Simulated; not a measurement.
# YHg (Pm-3m): scan of the energy under strain

Aim: a scan of the energy under strain, for YHg (Pm-3m), run from a script.

Program: an electronic-structure code through its Python package. Level of theory: DFT LDA, plane waves, PAW. These are calculated values, not measurements.

### Step 1. The structure

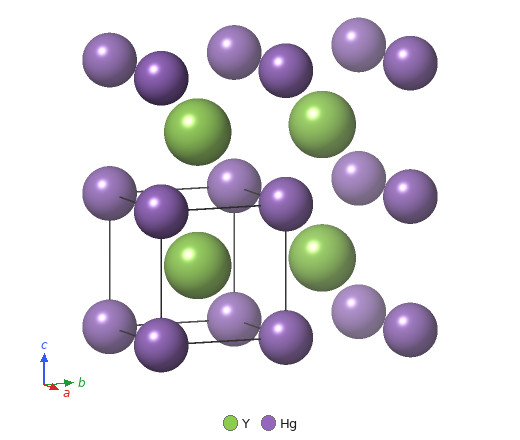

The starting structure, viewed slightly off an axis; yttrium green, mercury purple. 1×2×2 cells are drawn. Atoms on cell faces are repeated.

The script holds or builds the structure itself.

### Step 2. The script

Contents of strain.py:

```python
'''A shear strain scan of YHg.'''

import dft
import numpy as np

VECTORS = np.array([
    [3.68, 0.0, 0.0],
    [0.0, 3.68, 0.0],
    [0.0, 0.0, 3.68],
])
SITES = [
    ('Y', [0.5, 0.5, 0.5]),
    ('Hg', [0.0, 0.0, 0.0]),
]


def make_crystal(cell):
    crystal = dft.Crystal(lattice=dft.Lattice.of(cell))
    for symbol, position in SITES:
        crystal = crystal.atom(symbol, position)
    return crystal

# clamped ions: the fractional positions stay as typed
values = np.linspace(-0.05, 0.05, 5)
energies = []
for d in values:
    strain = np.array([[0, d / 2, 0], [d / 2, 0, 0], [0, 0, 0]])
    cell = VECTORS @ (np.eye(3) + strain)
    calculation = make_crystal(cell).calculation()
    calculation = calculation.occupations('fermi_dirac', width=0.05).functional('lda')
    calculation = calculation.basis(520)
    calculation = calculation.kpoints(9, 9, 9)
    summary = calculation.run(threads=1).report
    energies.append(summary['free_energy_ev'] / len(SITES))
    print(f'd = {d:+.4f}  F = {energies[-1]:.5f} eV/atom')
energies = np.array(energies)

for value, e in zip(values, energies):
    print(f'strain {value:7.3f}   E - Emin = {1000 * (e - energies.min()):9.3f} meV/atom')
curvature = 2 * np.polyfit(values, energies, 3)[1]
volume = abs(np.linalg.det(VECTORS)) / len(SITES)
print(f'd2E/dd2 over the volume: {curvature / volume * 160.21766:.1f} GPa')
```

### Step 3. The input behind the calls

The engine receives this input (first run):

```yaml
crystal:
  lattice:
    - [3.68, -0.09200000000000001, 0.0]
    - [-0.09200000000000001, 3.68, 0.0]
    - [0.0, 0.0, 3.68]
  atoms:
    - { symbol: "Y", position: [0.5, 0.5, 0.5] }
    - { symbol: Hg, position: [0.0, 0.0, 0.0] }
basis:
  ecutwfc: 520.0
kpoints:
  mp_grid:
    grid: [9, 9, 9]
hamiltonian:
  xc: lda
scf:
  occupations:
    method: fermi_dirac
    width: 0.05
```

### Step 4. The run

Launch:

```console
python strain.py
```

The program printed:

```text
d = -0.0500  F = -8634.63192 eV/atom
d = -0.0250  F = -8634.63669 eV/atom
d = +0.0000  F = -8634.63829 eV/atom
d = +0.0250  F = -8634.63669 eV/atom
d = +0.0500  F = -8634.63192 eV/atom
strain  -0.050   E - Emin =     6.365 meV/atom
strain  -0.025   E - Emin =     1.594 meV/atom
strain   0.000   E - Emin =     0.000 meV/atom
strain   0.025   E - Emin =     1.594 meV/atom
strain   0.050   E - Emin =     6.365 meV/atom
d2E/dd2 over the volume: 32.7 GPa
```

Wall time 30 s (1 thread of Arm Neoverse V1, shared host); peak memory 0.48 GiB.

### Step 5. Inputs of later runs

The engine's inputs for some of the other runs:

Run 3, against run 1:

```diff
@@ -3,2 +3,2 @@
-    - [3.68, -0.09200000000000001, 0.0]
-    - [-0.09200000000000001, 3.68, 0.0]
+    - [3.68, 0.0, 0.0]
+    - [0.0, 3.68, 0.0]
```

Run 4, against run 1:

```diff
@@ -3,2 +3,2 @@
-    - [3.68, -0.09200000000000001, 0.0]
-    - [-0.09200000000000001, 3.68, 0.0]
+    - [3.68, 0.04600000000000002, 0.0]
+    - [0.04600000000000002, 3.68, 0.0]
```

Run 5, against run 1:

```diff
@@ -3,2 +3,2 @@
-    - [3.68, -0.09200000000000001, 0.0]
-    - [-0.09200000000000001, 3.68, 0.0]
+    - [3.68, 0.09200000000000001, 0.0]
+    - [0.09200000000000001, 3.68, 0.0]
```

### Step 6. What each run gave

One row for each of the 5 runs:

| run | strain | energy from run 3 (meV/atom) | SCF cycles | CPU time (s) |
| --- | --- | --- | --- | --- |
| 1 | -0.050 | 6.36 | 6 | 6.6 |
| 2 | -0.025 | 1.59 | 6 | 6 |
| 3 | 0.000 | 0.00 | 6 | 2.3 |
| 4 | 0.025 | 1.59 | 6 | 7 |
| 5 | 0.050 | 6.36 | 6 | 6.4 |

Energies are free energies F = E - TS of the smeared occupations. 

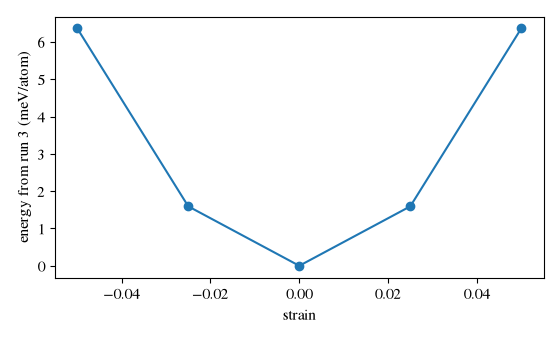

Energy against strain; lines join the points.

### Step 7. Outcome

| quantity | value |
| --- | --- |
| curvature under the strain | 32.7 GPa |
| runs compared | 5 |
| range of energy | 6.36 meV/atom |
| lowest point, strain | 0.000 |

Against the unstrained cell the energy per atom changes by +6.36 meV at one end of the scan and +6.36 meV at the other, and its second derivative over the volume is 32.7 GPa. The curvature belongs to this strain pattern and to the cell's stress; it equals a single elastic constant only for simple patterns. In a metal a curvature from energy changes of a few meV or less hangs on mesh and smearing, in size and even in sign. Spin-orbit coupling, which matters for elements this heavy, is left out. The ions keep their fractional positions (clamped ions).
